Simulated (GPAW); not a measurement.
# Bands of CaO along high-symmetry lines

CaO, cubic, space group Fm3̄m (No. 225), with a = 4.807 Å. The bands below were computed with PBE in GPAW (a plane-wave cutoff of 600 eV). Dots are the computed points. Zero is the top of the valence band.

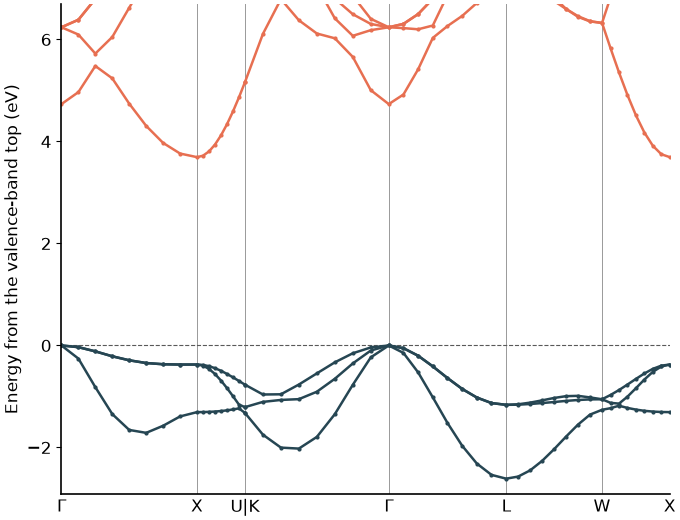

Along this path the valence-band top lies at Γ and the conduction-band bottom at X. That makes an indirect gap of 3.69 eV. Vertical transitions start at 4.07 eV, at X. The top valence bands (3 of them) reach down to −2.6 eV. Gaps from PBE tend to fall short of measured ones, often by a third or more.

```
point  highest filled (eV)  lowest empty (eV)  difference (eV)
    Γ                 0.00               4.73             4.73
    X                −0.37               3.69             4.07
    U                −0.77               5.16             5.93
    K                −0.77               5.16             5.93
    L                −1.16               7.06             8.22
    W                −1.05               6.32             7.38
```

Some of these levels lie outside the frame of the plot.

Wall times in the study that this comes from, which may hold more runs than are used here (GPAW, PBE, CaO, 2 atoms, cutoff 600 eV), all on 4 MPI ranks of Arm Neoverse V2, shared host:

| run | k-mesh | wall time |
| --- | --- | --- |
| SCF | 8×8×8 | 4 s |
| bands | – | 3.9 s |

Each time is that of one step. Some steps read the files of earlier runs, which need not all be listed here.
